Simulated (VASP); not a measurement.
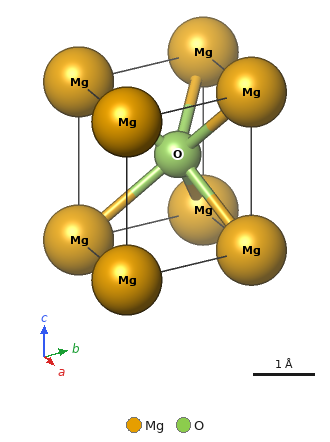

**Figure 1.** The structure as given in the input (ball-and-stick view of the cell of the calculation, seen slightly off an axis). Near neighbours in the crystal (not all of them lie inside the picture): Mg has 6 O at 2.16 Å; O has 6 Mg at 2.16 Å.

## Run report: MgO, dielectric calculation

System: MgO (P-6m2, 2 atoms in the cell).
Method: Kohn-Sham DFT of a periodic cell, PBE, VASP PAW PBE potentials, recommended, no spin polarisation (VASP 6.6.1).

The structure derives from a Materials Project entry. It belongs to a series of runs on one base structure; here: grid = ENCUT=600 k=10x10x10 EDIFF=1e-08 PREC=Accurate LREAL=False SIGMA=0.01.

INCAR
```
ALGO     = Normal         # electronic algorithm
EDIFF    = 1E-8           # SCF threshold, eV
ENCUT    = 600            # plane-wave cutoff, eV
GGA      = PE             # functional
ISIF     = 2              # what is computed and relaxed
ISMEAR   = 0              # smearing method
LASPH    = True           # aspherical terms in the spheres
LCHARG   = False          # write CHGCAR
LEPSILON = True           # dielectric tensor by DFPT
LREAL    = False          # projectors in reciprocal space
LWAVE    = False          # write WAVECAR
NELM     = 100            # most SCF steps
PREC     = Accurate       # precision mode
SIGMA    = 0.01           # smearing width, eV
```

KPOINTS
```
k-points
0
Gamma
  10 10 10
```

POSCAR
```
MgO
1.0
    2.9380209034      0.0000000000      0.0000000000
   -1.4690104517      2.5444007392      0.0000000000
    0.0000000000      0.0000000000      2.6796800000
Mg O
1 1
Direct
    0.0000000000      0.0000000000      0.0000000000
    0.3333333333      0.6666666667      0.5000000000
```

Launch command:
```bash
cat potpaw_PBE.64/Mg/POTCAR potpaw_PBE.64/O/POTCAR > POTCAR
mpirun -np 1 vasp_std > vasp.out
```

OSZICAR
```
N       E                     dE             d eps       ncg     rms          rms(c)
DAV:   1     0.214683944208E+02    0.21468E+02   -0.51564E+03  1504   0.100E+03
DAV:   2    -0.124394194743E+02   -0.33908E+02   -0.32623E+02  1584   0.158E+02
DAV:   3    -0.129855076688E+02   -0.54609E+00   -0.54609E+00  1880   0.247E+01
DAV:   4    -0.129862681903E+02   -0.76052E-03   -0.76052E-03  1880   0.865E-01
DAV:   5    -0.129862684453E+02   -0.25499E-06   -0.25499E-06  1960   0.128E-02    0.737E+00
DAV:   6    -0.112866768570E+02    0.16996E+01   -0.11377E+01  1392   0.231E+01    0.246E+00
DAV:   7    -0.112506913416E+02    0.35986E-01   -0.79491E-02  1672   0.327E+00    0.137E+00
DAV:   8    -0.112331614086E+02    0.17530E-01   -0.34412E-02  1520   0.268E+00    0.192E-01
DAV:   9    -0.112330501773E+02    0.11123E-03   -0.26415E-04  2032   0.154E-01    0.127E-01
DAV:  10    -0.112331824776E+02   -0.13230E-03   -0.30784E-04  1440   0.175E-01    0.111E-02
[... 70 further cycles ...]
RMM:  10    -0.145878920786E+00   -0.53939E-07   -0.17124E-10  3165   0.493E-05    0.418E-06
 Linear response to external field, progress :
  Direction:   3
       N       E                     dE             d eps       ncg     rms          rms(c)
RMM:   1    -0.138183091496E+00   -0.13818E+00   -0.48231E-01  3822   0.202E+00
RMM:   2    -0.142525645108E+00   -0.43426E-02   -0.16922E-03  3020   0.287E-01    0.583E-01
RMM:   3    -0.140292715949E+00    0.22329E-02   -0.16580E-03  2915   0.380E-01    0.350E-01
RMM:   4    -0.149269846943E+00   -0.89771E-02   -0.34248E-03  2871   0.563E-01    0.345E-02
RMM:   5    -0.150165221690E+00   -0.89537E-03   -0.54188E-05  3185   0.810E-02    0.737E-03
RMM:   6    -0.150268008091E+00   -0.10279E-03   -0.77129E-07  3257   0.834E-03    0.282E-03
RMM:   7    -0.150313325331E+00   -0.45317E-04   -0.25988E-07  3147   0.467E-03    0.267E-04
RMM:   8    -0.150310147335E+00    0.31780E-05   -0.84476E-09  3290   0.868E-04    0.151E-04
RMM:   9    -0.150312702674E+00   -0.25553E-05    0.82353E-10  3142   0.405E-04    0.786E-06
```

Parts of OUTCAR
```
EDIFF = 1E-8
   ENCUT = 600
   GGA = PE
   ISIF = 2
   ISMEAR = 0
   LASPH = True
   LEPSILON = True
   LREAL = False
   NELM = 100
   PREC = Accurate

 Found     84 irreducible k-points:

 Following reciprocal coordinates:
            Coordinates               Weight
  0.000000  0.000000  0.000000      1.000000
  0.100000  0.000000  0.000000      6.000000
  0.200000  0.000000  0.000000      6.000000
  0.300000  0.000000  0.000000      6.000000
  0.400000  0.000000  0.000000      6.000000
  0.500000  0.000000  0.000000      3.000000
   k-points           NKPTS =     84   k-points in BZ     NKDIM =     84   number of bands    NBANDS=      8
   number of dos      NEDOS =    301   number of ions     NIONS =      2
   total plane-waves  NPLWV =  13824
   dimension x,y,z NGX =    24 NGY =   24 NGZ =   24
   dimension x,y,z NGXF=    48 NGYF=   48 NGZF=   48
   ions per type =               1   1
   NGX,Y,Z   is equivalent  to a cutoff of  13.58, 13.58, 14.89 a.u.
   NGXF,Y,Z  is equivalent  to a cutoff of  27.16, 27.16, 29.78 a.u.
 SYSTEM =  unknown system
   PREC   = accura    normal or accurate (medium, high low for compatibility)
   ISTART =      0    job   : 0-new  1-cont  2-samecut
   ICHARG =      2    charge: 1-file 2-atom 10-const
   ISPIN  =      1    spin polarized calculation?
   LNONCOLLINEAR =      F non collinear calculations
   LSORBIT =      F    spin-orbit coupling
   LASPH  =      T    aspherical Exc in radial PAW
   ENCUT  =  600.0 eV  44.10 Ry    6.64 a.u.   5.87  5.87  5.35*2*pi/ulx,y,z
   NELM   =    100;   NELMIN=  2; NELMDL= -5     # of ELM steps
   EDIFF  = 0.1E-07   stopping-criterion for ELM
   LREAL  =      F    real-space projection
   EDIFFG = 0.1E-06   stopping-criterion for IOM
   NSW    =      0    number of steps for IOM
   IBRION =     -1    ionic relax: 0-MD 1-quasi-New 2-CG
   NFREE  =      0    steps in history (QN), initial steepest desc. (CG)
   ISIF   =      2    stress and relaxation
   ISYM   =      2    0-nonsym 1-usesym 2-fastsym
   POTIM  = 0.5000    time-step for ionic-motion
   TEBEG  =    0.0;   TEEND  =   0.0 temperature during run
   PSTRESS=    0.0 pullay stress
   NELECT =       8.0000    total number of electrons
   NUPDOWN=      -1.0000    fix difference up-down
   EMIN   =  10.00;   EMAX   =-10.00  energy-range for DOS
   EFERMI =   0.00;   METHOD = LEGACY
   ISMEAR =     0;   SIGMA  =   0.01  broadening in eV -4-tet -1-fermi 0-gaus
   EFERMI_NEDOS =   21; number of points for ismear=-14 and -15
   IALGO  =     38    algorithm
   IMIX   =      4    mixing-type and parameters
     AMIX     =   0.40;   BMIX     =  1.00
     AMIX_MAG =   1.60;   BMIX_MAG =  1.00
  volume/ion in A,a.u.               =      10.02        67.59
  Fermi-wavevector in a.u.,A,eV,Ry     =   1.205583  2.278221 19.775115  1.453430
  Thomas-Fermi vector in A             =   2.341275
   LORBIT       =      0    0 simple, 1 ext, 2 COOP (PROOUT), +10 PAW based schemes
   GGA     = PE    functional components
   LHFCALC =     F    Hartree Fock is set to
   AEXX    =    0.0000 exact exchange contribution
   IVDW    =     0    specifies the selected vdW correction
   LEPSILON=     T    determine dielectric tensor
   LRPA    =     F    only Hartree local field effects (RPA)
 non-spin polarized calculation
 Gauss-broadening in eV      SIGMA  =   0.01
  energy-cutoff  :      600.00
  volume of cell :       20.03
 maximum number of plane-waves:       690
 NGX is ok and might be reduce to    24
   NGX = 11   NGY = 11   NGZ = 11

--------------------------------------- Ionic step        1  -------------------------------------------

 number of electron       7.9999996 magnetization

 E-fermi :   3.3383     XC(G=0): -10.7333     alpha+bet :-12.2738

 val. band max:        3.2951618417   @ k =   0.3000   0.3000   0.0000
 cond. band min:       6.3018711675   @ k =   0.0000   0.0000   0.0000
 fundamental gap:      3.0067093257
 Fermi energy:         3.3383128021

 k-point     1 :       0.0000    0.0000    0.0000
  band No.  band energies     occupation
      1     -14.1301      2.00000
      2       2.7002      2.00000
      3       2.7002      2.00000
      4       2.9008      2.00000
      5       6.3019      0.00000
      6      15.1728      0.00000
      7      18.8683      0.00000
      8      18.8683      0.00000

 k-point     2 :       0.1000    0.0000    0.0000
  band No.  band energies     occupation
      1     -14.0430      2.00000
      2       2.0373      2.00000
      3       2.6256      2.00000
      4       2.9328      2.00000
      5       6.9333      0.00000
      6      15.1837      0.00000
      7      17.8988      0.00000
      8      19.1248      0.00000

 k-point     3 :       0.2000    0.0000    0.0000
  band No.  band energies     occupation
      1     -13.8053      2.00000
      2       0.7808      2.00000
      3       2.4377      2.00000
      4       3.0179      2.00000
      5       8.1033      0.00000
      6      14.7268      0.00000
      7      17.1449      0.00000
      8      19.7664      0.00000

 k-point     4 :       0.3000    0.0000    0.0000
  band No.  band energies     occupation
      1     -13.4888      2.00000
      2      -0.4178      2.00000
      3       2.2185      2.00000
      4       3.1268      2.00000
      5       9.1534      0.00000
      6      13.9408      0.00000
      7      17.0719      0.00000
      8      20.4700      0.00000

 k-point     5 :       0.4000    0.0000    0.0000
  band No.  band energies     occupation
      1     -13.2102      2.00000
      2      -1.2664      2.00000
      3       2.0506      2.00000
      4       3.2181      2.00000
      5       9.7520      0.00000
      6      13.7141      0.00000
      7      16.7095      0.00000
      8      20.9416      0.00000

 k-point     6 :       0.5000    0.0000    0.0000
  band No.  band energies     occupation
      1     -13.0976      2.00000
      2      -1.5747      2.00000
      3       1.9883      2.00000
      4       3.2537      2.00000
      5       9.8981      0.00000
      6      13.8323      0.00000
      7      16.3919      0.00000
      8      21.0961      0.00000

 [... further k-points ...]

  FORCE on cell =-STRESS in cart. coord.  units (eV):
  Direction    XX          YY          ZZ          XY          YZ          ZX
  --------------------------------------------------------------------------------------
  -------------------------------------------------------------------------------------
  Total       -0.1056689     -0.1056689     -0.1147593      0.0000000      0.0000000      0.0000000
  in kB       -8.4515164     -8.4515164     -9.1785694      0.0000000      0.0000000      0.0000000
  external PRESSURE =      -8.6938674 kB  Pullay stress =       0.0000000 kB

 VOLUME and BASIS-vectors are now :
 -----------------------------------------------------------------------------
  energy-cutoff  :      600.00
  volume of cell :       20.03
      direct lattice vectors                 reciprocal lattice vectors
     2.938020903  0.000000000  0.000000000     0.340365175  0.196509926  0.000000000
    -1.469010452  2.544400739  0.000000000     0.000000000  0.393019851  0.000000000
     0.000000000  0.000000000  2.679680000     0.000000000  0.000000000  0.373178887

 POSITION                                       TOTAL-FORCE (eV/Angst)
 -----------------------------------------------------------------------------------
      0.00000      0.00000      0.00000         0.000000      0.000000      0.000000
     -0.00000      1.69627      1.33984         0.000000      0.000000      0.000000
 -----------------------------------------------------------------------------------
    total drift:                                0.000000     -0.000000     -0.000000

  FREE ENERGIE OF THE ION-ELECTRON SYSTEM (eV)
  ---------------------------------------------------
  free  energy   TOTEN  =       -11.2331811968 eV

  energy  without entropy=      -11.2331811968  energy(sigma->0) =      -11.23318120

 HEAD OF MICROSCOPIC STATIC DIELECTRIC TENSOR (INDEPENDENT PARTICLE, excluding Hartree and local field effects)
 ------------------------------------------------------
           3.475109     0.000000     0.000000
           0.000000     3.475109     0.000000
           0.000000     0.000000     3.575087
 ------------------------------------------------------

 Free energy of the ion-electron system (eV)
  ---------------------------------------------------
  ---------------------------------------------------
  free energy    TOTEN  =        -0.14587897 eV

  energy without entropy =       -0.14587897

------------------------ aborting loop because EDIFF is reached ----------------------------------------

--------------------------------------- Ionic step        2  -------------------------------------------

------------------------ aborting loop because EDIFF is reached ----------------------------------------

--------------------------------------- Ionic step        3  -------------------------------------------

 Free energy of the ion-electron system (eV)
  ---------------------------------------------------
  ---------------------------------------------------
  free energy    TOTEN  =        -0.15031270 eV

  energy without entropy =       -0.15031270

------------------------ aborting loop because EDIFF is reached ----------------------------------------

 PIEZOELECTRIC TENSOR FIELD DIRECTION 3  (e Angst)
 -----------------------------------------------------------------------------
    -0.00009  0.00000  0.00000           (  0.00000  0.00000  0.00000)
     0.00000 -0.00009  0.00000           (  0.00000  0.00000  0.00000)
     0.00000  0.00000  0.00039           (  0.00000  0.00000 -0.00001)

 PIEZOELECTRIC TENSOR FIELD DIRECTION 3  (C/m^2)
 -----------------------------------------------------------------------------
    -0.00007  0.00000  0.00000
     0.00000 -0.00007  0.00000
     0.00000  0.00000  0.00031

 MACROSCOPIC STATIC DIELECTRIC TENSOR (including local field effects in DFT)
 ------------------------------------------------------
           3.385449     0.000000    -0.000000
          -0.000000     3.385449     0.000000
           0.000000     0.000000     3.462348
 ------------------------------------------------------

 PIEZOELECTRIC TENSOR (including local field effects)  for field in x, y, z        (e  Angst)
          XX          YY          ZZ          XY          YZ          ZX
  --------------------------------------------------------------------------------
  x     0.00000    -0.00000     0.00000     0.32796     0.00000     0.00000
  y     0.32796    -0.32796    -0.00000     0.00000     0.00000     0.00000
  z     0.00000     0.00000     0.00000    -0.00000     0.00000     0.00000

 PIEZOELECTRIC TENSOR (including local field effects)  for field in x, y, z        (C/m^2)
          XX          YY          ZZ          XY          YZ          ZX
  --------------------------------------------------------------------------------
  x     0.00000    -0.00000     0.00000     0.26230     0.00000     0.00000
  y     0.26230    -0.26230    -0.00000     0.00000     0.00000     0.00000
  z     0.00000     0.00000     0.00000    -0.00000     0.00000     0.00000

 BORN EFFECTIVE CHARGES (including local field effects) (in |e|, cummulative output)
 ---------------------------------------------------------------------------------
 ion    1
    1     1.98176    -0.00000     0.00000
    2     0.00000     1.98176     0.00000
    3     0.00000     0.00000     2.09546
 ion    2
    1    -1.98176     0.00000     0.00000
    2     0.00000    -1.98176     0.00000
    3     0.00000     0.00000    -2.09546
```

CONTCAR
```
MgO
   1.00000000000000
     2.9380209034000000    0.0000000000000000    0.0000000000000000
    -1.4690104517000000    2.5444007391999999    0.0000000000000000
     0.0000000000000000    0.0000000000000000    2.6796799999999998
  Mg              O
     1     1
Direct
     0.0000000000000000    0.0000000000000000    0.0000000000000000
     0.3333333332999970    0.6666666667000030    0.5000000000000000

  0.00000000E+00  0.00000000E+00  0.00000000E+00
  0.00000000E+00  0.00000000E+00  0.00000000E+00
```

Results in brief

| quantity | value |
| --- | --- |
| outcome | converged |
| space group (tolerance 0.01 Å) | P-6m2 (187) |
| electrons treated | 8 |
| Fermi energy of the self-consistent step | 3.338 eV |
| gap on the k-point mesh | 3.01 eV |
| ε∞ (xx, yy, zz) | 3.39, 3.39, 3.46 |
| hardware | 1 thread of Intel Xeon (Emerald Rapids), 192 GiB of memory available, shared host |
| wall time | 70 s |
| peak memory | 0.26 GiB |

Notes

Settings chosen away from the usual ones: grid = ENCUT=600 k=10x10x10 EDIFF=1e-08 PREC=Accurate LREAL=False SIGMA=0.01. The settings depart from the standard set-up of this series, which can bear on the numbers.
